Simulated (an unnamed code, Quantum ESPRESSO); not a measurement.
# N (P6_3/mmc): what a setting does to the phonons

Which settings are enough for the phonons of N (P6_3/mmc)?

Program: Quantum ESPRESSO 7.5. Level of theory: DFT LDA, scalar-relativistic, plane waves, PseudoDojo stringent norm-conserving pseudopotentials. Results are calculated unless marked as measured.

## (1) Set-up

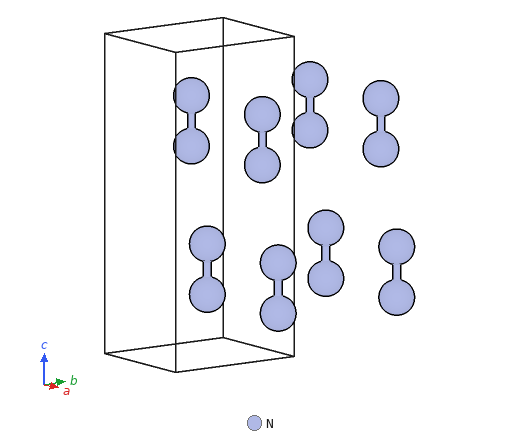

The cell as given, slightly off an axis (nitrogen light blue). 2×2×1 cells are drawn.

Coordinates:

```cif
data_structure
_symmetry_space_group_name_H-M 'P6_3/mmc'
_symmetry_Int_Tables_number 194
_cell_length_a 4.1672
_cell_length_b 4.1672
_cell_length_c 7.0060
_cell_angle_alpha 90.000
_cell_angle_beta 90.000
_cell_angle_gamma 120.000
_cell_volume 105.37
loop_
_atom_site_label
_atom_site_type_symbol
_atom_site_symmetry_multiplicity
_atom_site_Wyckoff_symbol
_atom_site_fract_x
_atom_site_fract_y
_atom_site_fract_z
_atom_site_occupancy
N1 N 4 f 0.33333 0.66667 0.32893 1
```

## (2) A probe with smearing

Before anything dear is run, a loose run with smearing shows whether this is a metal and how far the cell is from rest.

probe.in reads:

```
&control
   calculation = 'scf'
   prefix = 'x'
   outdir = './tmp'
   pseudo_dir = './pseudo'
   tprnfor = .true.
   tstress = .true.
   verbosity = 'high'
/
&system
   ibrav = 0
   nat = 4
   ntyp = 1
   ecutwfc = 84.0
   occupations = 'smearing'
   smearing = 'gaussian'
   degauss = 0.01
/
&electrons
   conv_thr = 1.0d-07
   mixing_beta = 0.7
   electron_maxstep = 100
/
ATOMIC_SPECIES
 N      14.0070  N.upf
CELL_PARAMETERS angstrom
     4.167232810    0.000000000    0.000000000
    -2.083616410    3.608929480    0.000000000
     0.000000000    0.000000000    7.006003510
ATOMIC_POSITIONS crystal
 N      0.333333330   0.666666670   0.328930040
 N      0.333333330   0.666666670   0.171069960
 N      0.666666670   0.333333330   0.828930040
 N      0.666666670   0.333333330   0.671069960
K_POINTS automatic
 6 6 4 0 0 0
```

The run is started by

```
$ OMP_NUM_THREADS=1 mpirun -n 4 pw.x -nk 4 -in probe.in > probe.out
```

Output:

```text
[banners, grids, parts of the stress and lines that vanish by symmetry left out]
Program PWSCF v.7.5
     Message from routine setup:
     using ibrav=0 with symmetry is DISCOURAGED, use correct ibrav instead
[...]
kinetic-energy cutoff     =      84.0000  Ry
     charge density cutoff     =     336.0000  Ry
     scf convergence threshold =      1.0E-07
[...]
Exchange-correlation= SLA  PW   NOGX NOGC
                           (   1   4   0   0   0   0   0)
[...]
24 Sym. Ops., with inversion, found (12 have fractional translation)
[...]
(     0          1          0      )
                  (     0          0          1      )
[...]
(  0.0000000  1.0000000  0.0000000 )
                  (  0.0000000  0.0000000  1.0000000 )
[...]
(     0         -1          0      )       (  0.0000000 )
[...]
(     0          0          1      )
[...]
( -0.8660254 -0.5000000  0.0000000 )
                  (  0.0000000  0.0000000  1.0000000 )
[...]
number of k points=    21  Gaussian smearing, width (Ry)=  0.0100
[...]
End of self-consistent calculation
[...]
the Fermi energy is    -3.9023 ev
!    total energy              =     -82.80728893 Ry
[...]
convergence has been achieved in   5 iterations
[...]
atom    1 type  1   force =    -0.00000000   -0.00000000   -0.04445569
     atom    2 type  1   force =    -0.00000000   -0.00000000    0.04445569
     atom    3 type  1   force =     0.00000000    0.00000000   -0.04445569
     atom    4 type  1   force =     0.00000000    0.00000000    0.04445569
[...]
Total force =     0.088911     Total SCF correction =     0.000180
[...]
total   stress  (Ry/bohr**3)                   (kbar)     P=      -17.20
[...]
XML data file, charge density, pseudopotentials, collected wavefunctions

   JOB DONE.
```

It took 3.5 s on 4 MPI ranks of AMD EPYC 9R45, shared host.

Read from the output:

- volume per atom: 26.34 Å³
- pressure: -1.72 GPa
- gap on the k-mesh: 6.867 eV

A gap of 6.9 eV opens on this mesh, so the crystal is taken as an insulator; the start stands at -1.7 GPa.

## (3) Relaxation

The relaxation runs at a cutoff a fifth above that of the response, since stress converges more slowly with the basis than frequencies do. Forces and stress are brought to rest with tight thresholds.

relax.in reads:

```
&control
   calculation = 'vc-relax'
   prefix = 'x'
   outdir = './tmp'
   pseudo_dir = './pseudo'
   tprnfor = .true.
   tstress = .true.
   forc_conv_thr = 2.0d-05
   etot_conv_thr = 1.0d-07
   nstep = 40
/
&system
   ibrav = 0
   nat = 4
   ntyp = 1
   ecutwfc = 101
   occupations = 'fixed'
   nbnd = 12
/
&electrons
   conv_thr = 1.0d-11
   mixing_beta = 0.7
   electron_maxstep = 100
/
&ions
/
&cell
   press_conv_thr = 0.2
/
ATOMIC_SPECIES
 N      14.0070  N.upf
CELL_PARAMETERS angstrom
     4.167232810    0.000000000    0.000000000
    -2.083616410    3.608929480    0.000000000
     0.000000000    0.000000000    7.006003510
ATOMIC_POSITIONS crystal
 N      0.333333330   0.666666670   0.328930040
 N      0.333333330   0.666666670   0.171069960
 N      0.666666670   0.333333330   0.828930040
 N      0.666666670   0.333333330   0.671069960
K_POINTS automatic
 6 6 4 0 0 0
```

The run is started by

```
$ OMP_NUM_THREADS=1 mpirun -n 4 pw.x -nk 4 -in relax.in > relax.out
```

Output:

```text
[banners, grids, parts of the stress and lines that vanish by symmetry left out]
[banner, memory and clock lines left out]
Program PWSCF v.7.5

[...]
kinetic-energy cutoff     =     101.0000  Ry
     charge density cutoff     =     404.0000  Ry
     scf convergence threshold =      1.0E-11
[...]
energy convergence thresh.=      1.0E-07
     force convergence thresh. =      2.0E-05
     press convergence thresh. =      2.0E-01
     Exchange-correlation= SLA  PW   NOGX NOGC
                           (   1   4   0   0   0   0   0)
[...]
24 Sym. Ops., with inversion, found (12 have fractional translation)
[...]
number of k points=    21
[...]
End of self-consistent calculation
[...]
highest occupied, lowest unoccupied level (ev):    -6.1260    0.7417
!    total energy              =     -82.80734354 Ry
[...]
convergence has been achieved in   9 iterations
[...]
atom    1 type  1   force =     0.00000000    0.00000000   -0.04450655
     atom    2 type  1   force =     0.00000000   -0.00000000    0.04450655
     atom    3 type  1   force =     0.00000000    0.00000000   -0.04450655
     atom    4 type  1   force =    -0.00000000   -0.00000000    0.04450655
     Total force =     0.089013     Total SCF correction =     0.000001
[...]
total   stress  (Ry/bohr**3)                   (kbar)     P=      -17.14
[...]
number of bfgs steps    =   0
[...]
CELL_PARAMETERS (angstrom)
[...]
ATOMIC_POSITIONS (crystal)
N                0.3333333300        0.6666666700        0.3255683726
N                0.3333333300        0.6666666700        0.1744316274
N                0.6666666700        0.3333333300        0.8255683726
N                0.6666666700        0.3333333300        0.6744316274
[...]
New effective cutoffs (rho, wfc):  409.33  102.45
[...]
End of self-consistent calculation
[...]
highest occupied, lowest unoccupied level (ev):    -6.2151    1.3357
!    total energy              =     -82.78219169 Ry
[...]
convergence has been achieved in   9 iterations
[...]
atom    1 type  1   force =    -0.00000000    0.00000000    0.31073333
     atom    2 type  1   force =     0.00000000    0.00000000   -0.31073333
     atom    3 type  1   force =     0.00000000    0.00000000    0.31073333
     atom    4 type  1   force =     0.00000000   -0.00000000   -0.31073333
     Total force =     0.621467     Total SCF correction =     0.000000
[...]
total   stress  (Ry/bohr**3)                   (kbar)     P=       81.77
[...]
number of bfgs steps    =   1
[...]
CELL_PARAMETERS (angstrom)
[...]
ATOMIC_POSITIONS (crystal)
[...]
New effective cutoffs (rho, wfc):  404.38  101.17
[...]
End of self-consistent calculation
[...]
highest occupied, lowest unoccupied level (ev):    -6.1375    0.8215
!    total energy              =     -82.80806789 Ry
[...]
convergence has been achieved in   8 iterations
[...]
atom    1 type  1   force =     0.00000000    0.00000000   -0.00302638
     atom    2 type  1   force =     0.00000000    0.00000000    0.00302638
     atom    3 type  1   force =     0.00000000    0.00000000   -0.00302638
     atom    4 type  1   force =    -0.00000000    0.00000000    0.00302638
     Total force =     0.006053     Total SCF correction =     0.000002
[...]
total   stress  (Ry/bohr**3)                   (kbar)     P=       -5.14
[...]
number of bfgs steps    =  26
[...]
highest occupied, lowest unoccupied level (ev):    -4.0447    2.1646
!    total energy              =     -82.81262321 Ry
[...]
convergence has been achieved in   7 iterations
[...]
atom    1 type  1   force =     0.00000000    0.00000000   -0.01417325
[...]
Total force =     0.028347     Total SCF correction =     0.000001
[...]
total   stress  (Ry/bohr**3)                   (kbar)     P=       -4.77
[...]
number of bfgs steps    =  27
[...]
highest occupied, lowest unoccupied level (ev):    -4.1345    2.1250
!    total energy              =     -82.81266881 Ry
[...]
convergence has been achieved in   6 iterations
[...]
Total force =     0.024986     Total SCF correction =     0.000007
[...]
total   stress  (Ry/bohr**3)                   (kbar)     P=       -4.67
[...]
number of bfgs steps    =  28
[...]
highest occupied, lowest unoccupied level (ev):    -4.2434    2.0829
!    total energy              =     -82.81270169 Ry
[...]
convergence has been achieved in   7 iterations
[...]
Total force =     0.013559     Total SCF correction =     0.000002
[...]
total   stress  (Ry/bohr**3)                   (kbar)     P=       -2.96
[...]
number of bfgs steps    =  29
[...]
highest occupied, lowest unoccupied level (ev):    -4.2475    2.0806
!    total energy              =     -82.81271096 Ry
[...]
convergence has been achieved in   5 iterations
[...]
number of bfgs steps    =  30
[...]
WARNING: bfgs curvature condition failed, Theta= 0.988
[...]
number of bfgs steps    =  31
[...]
number of bfgs steps    =  32
[...]
New effective cutoffs (rho, wfc):  566.59  141.76
[...]
number of bfgs steps    =  33
[...]
CELL_PARAMETERS (angstrom)
[...]
ATOMIC_POSITIONS (crystal)
[...]
New effective cutoffs (rho, wfc):  566.77  141.80
[...]
End of self-consistent calculation
[...]
highest occupied, lowest unoccupied level (ev):    -4.2143    2.1016
!    total energy              =     -82.81273236 Ry
[...]
convergence has been achieved in   5 iterations
[...]
Total force =     0.000004     Total SCF correction =     0.000001
[...]
total   stress  (Ry/bohr**3)                   (kbar)     P=       -0.00
[...]
bfgs converged in  36 scf cycles and  34 bfgs steps
[...]
End of BFGS Geometry Optimization
     Final enthalpy           =     -82.8127323581 Ry
     File ./tmp/x.bfgs deleted, as requested
[...]
CELL_PARAMETERS (angstrom)
[...]
ATOMIC_POSITIONS (crystal)
[...]
N                0.6666666700        0.3333333300        0.8303375014
N                0.6666666700        0.3333333300        0.6696624986
[...]
Final scf calculation at the relaxed structure.
[...]
kinetic-energy cutoff     =     101.0000  Ry
     charge density cutoff     =     404.0000  Ry
     scf convergence threshold =      4.2E-13
[...]
press convergence thresh. =      2.0E-01
     Exchange-correlation= SLA  PW   NOGX NOGC
                           (   1   4   0   0   0   0   0)
[...]
24 Sym. Ops., with inversion, found (12 have fractional translation)
[...]
number of k points=    21
[...]
End of self-consistent calculation
[...]
highest occupied, lowest unoccupied level (ev):    -4.2143    2.1017
!    total energy              =     -82.81268548 Ry
[...]
convergence has been achieved in  10 iterations
[...]
atom    3 type  1   force =     0.00000000    0.00000000    0.00000263
     atom    4 type  1   force =     0.00000000    0.00000000   -0.00000263
     Total force =     0.000005     Total SCF correction =     0.000000
[...]
total   stress  (Ry/bohr**3)                   (kbar)     P=       -0.05
[...]
XML data file, charge density, pseudopotentials, collected wavefunctions
```

It took 2.1 min on 4 MPI ranks.

The steps of the relaxation (22 of 37):

| step | energy less that of the first step (eV) | largest force (eV/Å) | volume (Å³) |
| --- | --- | --- | --- |
| 1 | 0.0000 | 1.1443 | 105.37 |
| 3 | -0.0099 | 0.0778 | 105.24 |
| 4 | -0.0105 | 0.0315 | 105.01 |
| 6 | -0.0128 | 0.1803 | 104.13 |
| 8 | -0.0179 | 0.3586 | 102.13 |
| 10 | -0.0282 | 0.6711 | 97.70 |
| 11 | -0.0356 | 0.9546 | 93.77 |
| 13 | -0.0463 | 1.2638 | 86.82 |
| 15 | -0.0620 | 0.3307 | 82.08 |
| 16 | -0.0634 | 0.0016 | 80.29 |
| 18 | -0.0635 | 0.0489 | 79.92 |
| 20 | -0.0637 | 0.0907 | 79.53 |
| 22 | -0.0641 | 0.1529 | 78.80 |
| 23 | -0.0645 | 0.1975 | 78.20 |
| 25 | -0.0663 | 0.3209 | 76.09 |
| 27 | -0.0701 | 0.3968 | 71.69 |
| 28 | -0.0702 | 0.2208 | 69.55 |
| 30 | -0.0725 | 0.3212 | 72.27 |
| 32 | -0.0730 | 0.1458 | 73.10 |
| 34 | -0.0733 | 0.0517 | 73.16 |
| 35 | -0.0733 | 0.0022 | 73.13 |
| 37 | -0.0727 | 0.0001 | 73.14 |

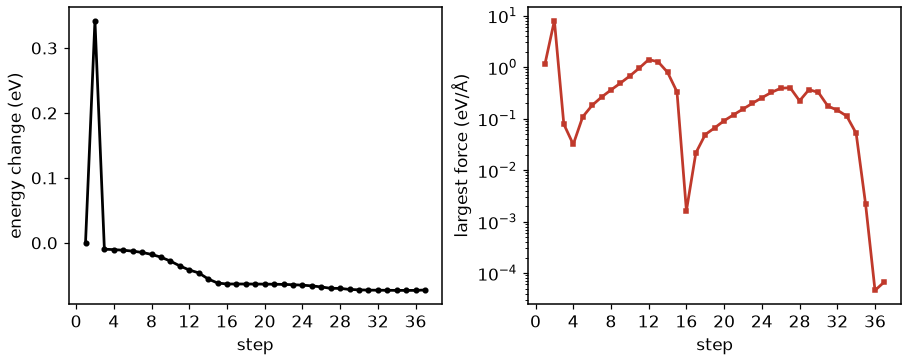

Energy and largest force along the relaxation.

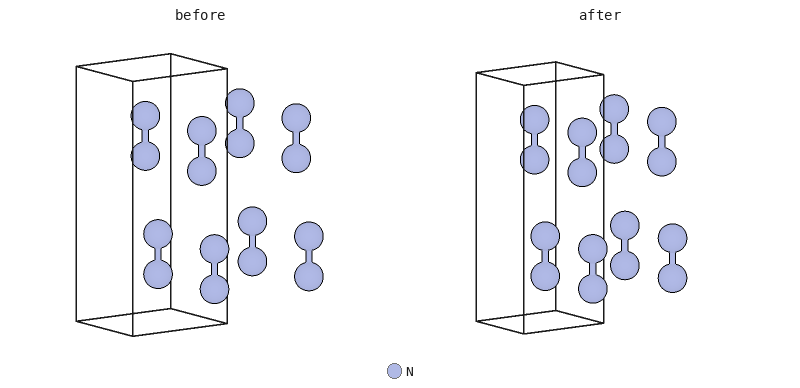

Before and after, at one scale.

| cell as run | before | after | change |
| --- | --- | --- | --- |
| a (Å) | 4.167 | 3.515 | -15.6 % |
| b (Å) | 4.167 | 3.515 | -15.6 % |
| c (Å) | 7.006 | 6.833 | -2.5 % |
| volume (Å³/atom) | 26.34 | 18.28 | -30.6 % |

The relaxed structure:

```xyz
4
Lattice="3.5155 0.0000 0.0000 -1.7577 3.0445 0.0000 0.0000 0.0000 6.8334" Properties=species:S:1:pos:R:3 pbc="T T T"
N     0.0000    2.0297    2.2573
N     0.0000    2.0297    1.1594
N     1.7577    1.0148    5.6740
N     1.7577    1.0148    4.5761
```

The last row of the table of steps is pw.x's closing run on a basis chosen anew for the final cell, so its energy can jump.

Read from the output:

| Quantity | Value |
| --- | --- |
| volume per atom | 18.28 Å³ |
| pressure | -0.005333 GPa |
| gap on the k-mesh | 6.316 eV |

The volume changes by -30.6 % from the cell with which this run began.

## (4) Ground state

Perturbation theory inherits every error of the wavefunctions, so the threshold is set near the limit of the arithmetic. With a gap, occupations are fixed, which also allows the response to an electric field.

scf.in reads:

```
&control
   calculation = 'scf'
   prefix = 'x'
   outdir = './tmp'
   pseudo_dir = './pseudo'
   tprnfor = .true.
   tstress = .true.
/
&system
   ibrav = 0
   nat = 4
   ntyp = 1
   ecutwfc = 84.0
   occupations = 'fixed'
   nbnd = 12
/
&electrons
   conv_thr = 1.0d-12
   mixing_beta = 0.7
   electron_maxstep = 100
/
ATOMIC_SPECIES
 N      14.0070  N.upf
CELL_PARAMETERS angstrom
     3.515473565    0.000000000    0.000000000
    -1.757736785    3.044489412    0.000000000
     0.000000000    0.000000000    6.833398920
ATOMIC_POSITIONS crystal
 N      0.333333333   0.666666667   0.330337501
 N      0.333333333   0.666666667   0.169662499
 N      0.666666667   0.333333333   0.830337501
 N      0.666666667   0.333333333   0.669662499
K_POINTS automatic
 6 6 4 0 0 0
```

The run is started by

```
$ OMP_NUM_THREADS=1 mpirun -n 4 pw.x -nk 4 -in scf.in > scf.out
```

Output:

```text
[banners, grids, parts of the stress and lines that vanish by symmetry left out]
[banner, memory and clock lines left out]
Program PWSCF v.7.5

[...]
kinetic-energy cutoff     =      84.0000  Ry
     charge density cutoff     =     336.0000  Ry
     scf convergence threshold =      1.0E-12
[...]
Exchange-correlation= SLA  PW   NOGX NOGC
                           (   1   4   0   0   0   0   0)
[...]
24 Sym. Ops., with inversion, found (12 have fractional translation)
[...]
number of k points=    21
[...]
End of self-consistent calculation
[...]
highest occupied, lowest unoccupied level (ev):    -4.2143    2.1017
!    total energy              =     -82.81263043 Ry
[...]
convergence has been achieved in   9 iterations
[...]
atom    1 type  1   force =    -0.00000000    0.00000000    0.00002193
     atom    2 type  1   force =    -0.00000000    0.00000000   -0.00002193
     atom    3 type  1   force =     0.00000000   -0.00000000    0.00002193
     atom    4 type  1   force =     0.00000000   -0.00000000   -0.00002193
     Total force =     0.000044     Total SCF correction =     0.000000
[...]
total   stress  (Ry/bohr**3)                   (kbar)     P=       -0.02
[...]
XML data file, charge density, pseudopotentials, collected wavefunctions
```

The job ended after 4 s (4 MPI ranks).

Numbers from this step:

* pressure: -0.002 GPa

The cell stands at -0.002 GPa, close enough for phonons.

[end of part 1 of 6]

[Host names and launcher messages were left out of these logs when they were recorded.]

[Logs are printed without paths, hosts, clocks, repeated set-up lines and the standing remarks that a program may print on its own settings, such as how far it seeks lower states.]

[Hosts, paths, dates, database ids (printed as entryN), source tags and the programs' standing remarks are cut or masked in the printed files.]
